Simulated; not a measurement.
# SrGeO₃: electron bands

SrGeO₃ (space group Pm3̄m, No. 221); a = 3.804 Å. The bands below were computed with PBEsol and spin–orbit coupling (a plane-wave cutoff of 420 eV and 6 × 6 × 6 k-points). Dots are the computed points. Zero is the top of the valence band.

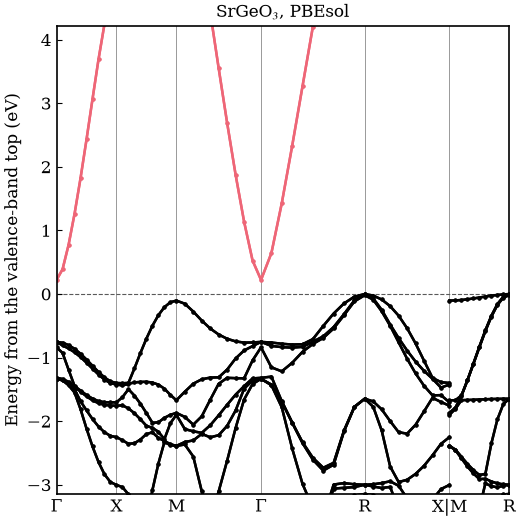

On the lines shown, the highest filled state is at R, the lowest empty one at Γ. The gap between them is 0.22 eV and indirect; the smallest vertical gap is 0.97 eV, at Γ. PBEsol as a rule gives too small a gap, so the measured one is probably larger.

| point | highest filled (eV) | lowest empty (eV) | difference (eV) |
| --- | --- | --- | --- |
| Γ | −0.75 | 0.22 | 0.97 |
| X | −1.40 | 4.80 | 6.20 |
| M | −0.10 | 7.44 | 7.55 |
| R | 0.00 | 5.93 | 5.93 |

Some of these levels lie outside the frame of the plot.

Measured cost: 51 s on 8 threads of Arm Neoverse V2, shared host (SCF, optical response and bands, PBEsol, spin-orbit, SrGeO3, 5 atoms, k-mesh 6×6×6, cutoff 420 eV, dense mesh 8×8×8).
